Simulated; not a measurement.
# B on the Si site in Si₃N₄: how the atoms around it move

B on the Si site in Si₃N₄, a crystal with space group P6₃/m: charge state +1, in a supercell of 126 atoms whose total spin moment was set to 2 μB. The atoms were relaxed with PBEsol.

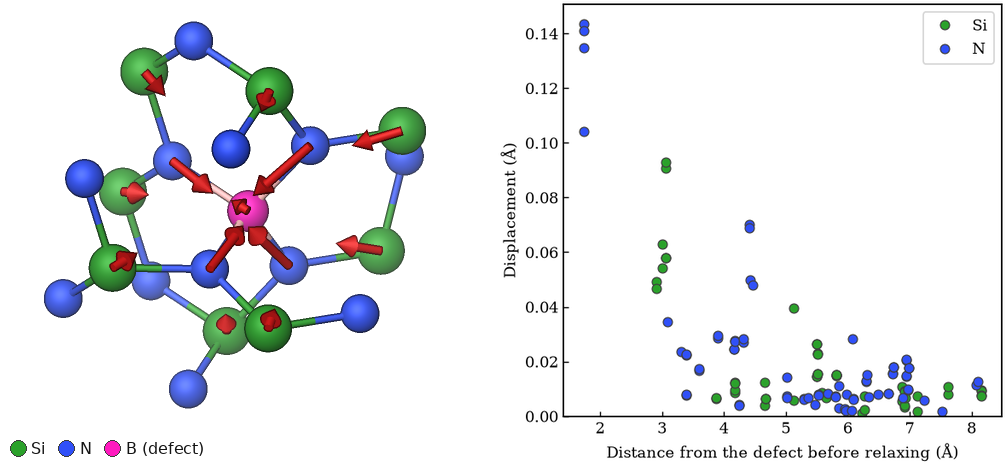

Left: the surroundings of the defect before relaxing, with arrows 10 times as long as the displacements. Right: how far each other atom moves.

The nearest neighbours of the B atom are four N. Their distance from it shrinks from 1.74 to 1.61 Å on average. The largest displacement of another atom is 0.14 Å; beyond 4.4 Å, half the shortest distance between a defect and its periodic image, no atom moves by more than 0.08 Å.

Run time: 5.1 min on 8 threads of Arm Neoverse V2, shared host (relaxation of atoms, PBEsol, spin-polarised, Si53BN72, 126 atoms, charge +1, k-mesh 1×1×1, cutoff 420 eV).
